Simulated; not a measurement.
# Run report: SrAlGeH (charge −0.2), single-point calculation

System: SrAlGeH (P3m1, 4 atoms in the cell, total charge −0.2).
Method: DFT PBE, scalar-relativistic, plane waves, PAW, no spin polarisation.

The structure derives from a Materials Project entry. Figures and captions count atoms from 1; the log counts them from 0 in places.

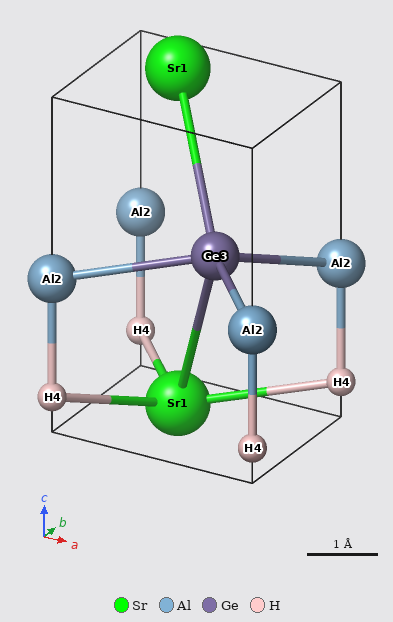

**Figure 1.** The input geometry (ball-and-stick view of the cell of the calculation, seen slightly off an axis; atoms are numbered from 1 in the order of the input).

### The input
```yaml
crystal:
  lattice:
    - [4.2657904268, 0.0, 0.0]
    - [-2.1328952134, 3.6942828768, 0.0]
    - [0.0, 0.0, 4.967268]
  atoms:
    - { symbol: Sr, position: [0.33333333, 0.66666667, 0.004601] }
    - { symbol: Al, position: [0.0, 0.0, 0.458049] }
    - { symbol: Ge, position: [0.66666667, 0.33333333, 0.561296] }
    - { symbol: H, position: [0.0, 0.0, 0.105252] }
total_charge: -0.2
basis:
  ecutwfc: 420
  fft_grid_basis: typed
kpoints:
  mp_grid: { grid: [9, 9, 8] }
hamiltonian:
  xc: pbe
  pseudopotentials: { kind: paw }
scf:
  occupations: { method: gaussian, width: 0.05 }
output:
  forces: true
  stress: true
  eigenvalues: true
  bader: true
  write_density: true
  volumetric_format: npy
```

Machine: 1 thread of Arm Neoverse N1, 98 GiB of memory available, shared host.

Launch command:
```bash
dft run input.yaml --threads 1 --pin off --max-ram 2560MiB --backend cpu --events-out ev --progress --plain --runs-dir out
```

### Log
```
Engine: dft, aarch64-unknown-linux-gnu
Pseudopotentials: kind: paw
Pseudopotential: Sr, paw, valence charge 10, recommended cutoff 420 eV (normal), Sr.paw
Pseudopotential: Al, paw, valence charge 3, recommended cutoff 420 eV (normal), Al.paw
Pseudopotential: Ge, paw, valence charge 14, recommended cutoff 420 eV (normal), Ge.paw
Pseudopotential: H, paw, valence charge 1, recommended cutoff 420 eV (normal), H.paw
Functional definition: PBE
  parameter kappa = 0.804
  parameter beta = 0.06672455060314922
  exchange = pbe_x(kappa = kappa, mu = beta*pi^2/3)
  correlation = pbe_c(beta = beta)
Crystal: 4 atoms, lattice volume = 78.279 Å³
Basis set: ecut = 420 eV, 1499 PW (Γ), exchange–correlation on 60×60×72 points (8 copies of the dense FFT grid, shifted against one another)
Bands: 19, of which v1, the nominal top of the filled ones, is band 14 counted from 1 (13 counted from 0)
Symmetry: 6 space group operations
Space group: P3m1 (ITA 156), of the structure as read, at distance tolerance 4.3e-5 Å
k-points: 81 of 648 (time reversal used)
Non-local potential: Sr, projectors of the file, l = 0: 3, l = 1: 2, l = 2: 2
Non-local potential: Al, projectors of the file, l = 0: 2, l = 1: 2, l = 2: 1
Non-local potential: Ge, projectors of the file, l = 0: 2, l = 1: 2, l = 2: 3, l = 3: 1
Non-local potential: H, projectors of the file, l = 0: 2, l = 1: 1
PAW form: soft (Blöchl's): semilocal exchange-correlation on the pseudo side does not see the compensation charge
PAW one-centre angular grid: Sr, 110 points (default); XC on 64 Gauss nodes
PAW one-centre angular grid: Al, 110 points (default); XC on 64 Gauss nodes
PAW one-centre angular grid: Ge, 590 points (default); XC on 64 Gauss nodes
PAW one-centre angular grid: H, 110 points (default); XC on 64 Gauss nodes
Initial density: superposition of atomic densities (neutral atoms scaled as one to the charged cell's electrons: chi_scale 0, normalization atom), corrected by the library's trained network
Initial wavefunctions: pseudopotential atomic-orbital guess
Functional: x = pbe(κ = 0.804, μ = 0.2195149727645171), c = pbe(β = 0.06672455060314922)
SCF iter   1: F=—  HF=-8393.049503 eV  |F-HF|=—  |Δ(HF+E_count)|=         —  Δρ=1.83e-2  dr2=3.10e-1  ethr=1.77e-3  ⟨swp⟩=7.7  Hψ=9497  notcnv=0
preconditioner: auto → Resta (q_TF=auto, 2.301 Å⁻¹)  ε∞=4.4  [insulator: Δε(μ)=0.104 eV  Ē_g=7.281 eV  σ=0.050 eV  W_gap=0.83  n_scr=20 (ndim 8)  ℏωp=13.4 eV  f_vac=0.000  D(μ)=0.55/eV (n_scr^D=0)  ε∞_Penn≈4.4]
SCF iter   2: F=—  HF=-8392.941391 eV  |F-HF|=—  |Δ(HF+E_count)|=   1.08e-1  Δρ=6.48e-3  dr2=4.55e-2  ethr=1.10e-3  ⟨swp⟩=2.0  Hψ=3579  notcnv=0  defer=62
SCF iter   3: F=—  HF=-8392.920067 eV  |F-HF|=—  |Δ(HF+E_count)|=   2.13e-2  Δρ=2.88e-3  dr2=6.53e-3  ethr=1.61e-4  ⟨swp⟩=2.0  Hψ=2869  notcnv=0  defer=62
SCF iter   4: F=—  HF=-8392.918071 eV  |F-HF|=—  |Δ(HF+E_count)|=   2.00e-3  Δρ=6.51e-4  dr2=4.98e-4  ethr=2.32e-5  ⟨swp⟩=2.0  Hψ=2786  notcnv=0  defer=62
SCF iter   5: F=—  HF=-8392.918192 eV  |F-HF|=—  |Δ(HF+E_count)|=   1.21e-4  Δρ=1.42e-4  dr2=2.10e-5  ethr=1.76e-6  ⟨swp⟩=2.0  Hψ=2534  notcnv=0  defer=62
SCF iter   6: F=—  HF=-8392.918123 eV  |F-HF|=—  |Δ(HF+E_count)|=   6.92e-5  Δρ=3.06e-5  dr2=9.24e-7  ethr=7.46e-8  ⟨swp⟩=2.0  Hψ=1902  notcnv=0  defer=62
SCF iter   7: F=-8392.918124 eV  HF=-8392.918124 eV  |F-HF|=1.03e-8  |Δ(HF+E_count)|=   5.45e-7  Δρ=7.48e-6  dr2=4.17e-8  ethr=3.55e-10  ⟨swp⟩=10.0  Hψ=8705  notcnv=0
SCF 1 converged in 7 iterations: F = -8392.918124 eV  dr2 = 4.17e-8
  greatest PAW one-centre occupation: 0.998 electrons in one spin orbital (limit 2), on the Ge atom at site 2 (counted from 0), in its partial waves of l = 2
```

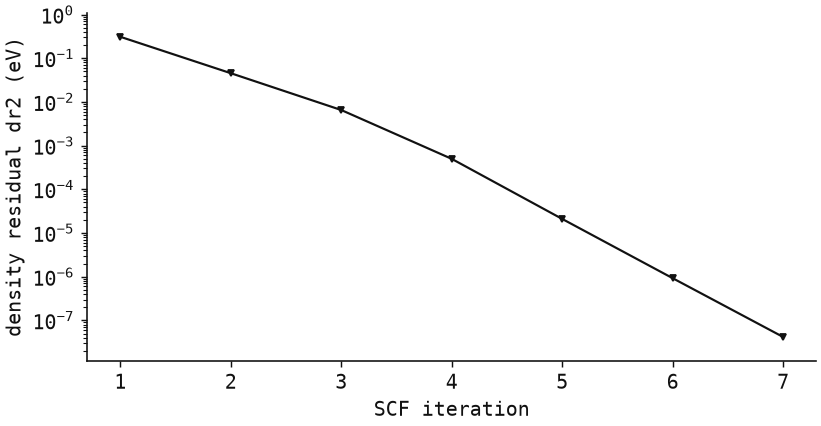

**Figure 2.** Convergence of the self-consistent field: density residual dr2 against the SCF iteration. The residual falls at every step.

```
SCF converged after 7 iterations
Free energy (F): -8392.918124 eV
Harris-Foulkes:  -8392.918124 eV  (|F-HF|=1.03e-8)
Internal energy: -8392.917464 eV  (E = F + TS)
E sigma→0 (E₀):  -8392.917794 eV
Entropy (-TS):   -0.000660 eV (-0.165 meV/atom)
Fermi energy:    8.665449 eV
--- Per-component energies (eV) ---
  E_band       = -237.496239
  E_kinetic    = 395.934492
  E_local      = -3310.303490  (includes V_loc(G=0)·N_el)
  E_nonlocal   = 632.259885
  E_hartree    = 1336.673626
  E_xc         = -299.932728
  E_vxc        = -270.341264  (∫ρ·V_xc dr)
  E_paw        = -5182.660132  (= ΣΔE_a)
  E_vpaw       = -358.391506  (= ΣTr[D̂ρ^β])
  E_aug_tail   = -0.000933  (compensation charges beyond the density's cutoff)
  E_ewald      = -1964.888184
  E_smearing   = -0.000660  (= −TS)
  E_closure    = 0.000000  (closes the sum)
  E_deformation_potential = -2.909873  (in the stress; not in F)
  Σ components = -8392.918124   (vs F -8392.918124, Δ=0.00e0)
--- Forces (eV/Å), atoms counted from 1 ---
  atom   1  Sr     0.00000000     0.00000000    -0.18988399
  atom   2  Al     0.00000000     0.00000000     0.16109339
  atom   3  Ge    -0.00000000    -0.00000000     0.01740841
  atom   4  H     -0.00000000    -0.00000000     0.01137141
  max |Σ_I F_I| component: 1.08e-5 eV/Å
--- Stress (GPa, compression-positive) ---
       -1.108342       0.000000       0.000000
        0.000000      -1.108342       0.000000
        0.000000       0.000000      -2.213338
  P = ⅓ Tr σ = -1.4767 GPa (-14.767 kbar)
--- Band table (eV; the first three rows and the last of 81) ---
  k-point 0: bands = ["-27.7027", "-16.0239", "-16.0239", "-15.9811", "-15.9811", "-15.9771", "-9.7980", "-9.6631", "-9.6631", "-2.3022", "2.7949", "6.0675", "6.9328", "6.9328", "8.8202", "10.6605", "10.6605", "11.9178", "11.9178"]
  k-point 1: bands = ["-27.7026", "-16.0239", "-16.0239", "-15.9812", "-15.9812", "-15.9771", "-9.8068", "-9.6627", "-9.6627", "-2.2317", "2.5730", "6.2658", "6.9825", "6.9825", "8.9006", "10.3236", "10.3236", "11.6381", "11.6381"]
  k-point 2: bands = ["-27.7023", "-16.0239", "-16.0239", "-15.9812", "-15.9812", "-15.9769", "-9.8278", "-9.6617", "-9.6617", "-2.0465", "2.0861", "6.7118", "7.1146", "7.1146", "9.0677", "9.8492", "9.8492", "11.0253", "11.0253"]
  k-point 80: bands = ["-27.6890", "-16.0226", "-16.0217", "-15.9826", "-15.9818", "-15.9740", "-9.8215", "-9.7891", "-9.7883", "-0.3370", "1.4430", "3.6393", "4.6243", "6.2448", "9.6756", "11.3971", "12.5721", "12.5735", "12.6664"]
--- Bader charges: 4 sites ---
  site symbol  charge [e]  shift [e]
     0     Sr      1.3170     0.0000
     1     Al      1.5807     0.0015
     2     Ge     -2.2577     0.0016
     3      H     -0.8400     0.0001
  estimated error of the sums over rays = 6.7e-4 e
```

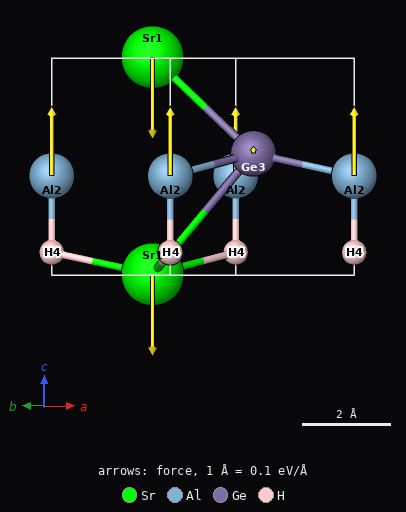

**Figure 3.** Forces on the atoms as yellow arrows (ball-and-stick view of the cell of the calculation, seen at an oblique angle; atoms are numbered from 1 in the order of the input); the smallest are left out. The largest act on Sr1 (0.19 eV/Å); Al2 (0.16 eV/Å). The geometry is not a stationary point of this energy.

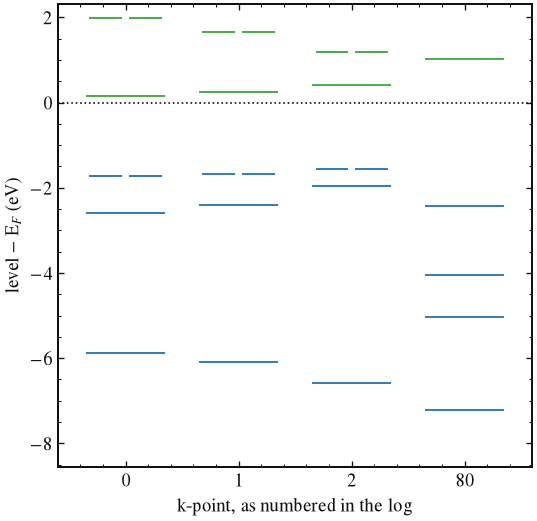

**Figure 4.** Kohn–Sham levels near the Fermi level (dotted) at the few k-points that the log prints; levels within 0.02 eV of each other stand side by side. The system is metallic on the full mesh.

### Results in brief

- outcome: converged
- space group (tolerance 0.01 Å): P3m1 (156)
- electrons treated: 28.200
- free energy: −8392.9181 eV
- Fermi energy: 8.665 eV
- gap on the k-point mesh: none (metallic)
- pressure: −1.48 GPa
- largest force (length of the vector): 0.190 eV/Å
- wall time: 84 s
- peak memory: 0.42 GiB
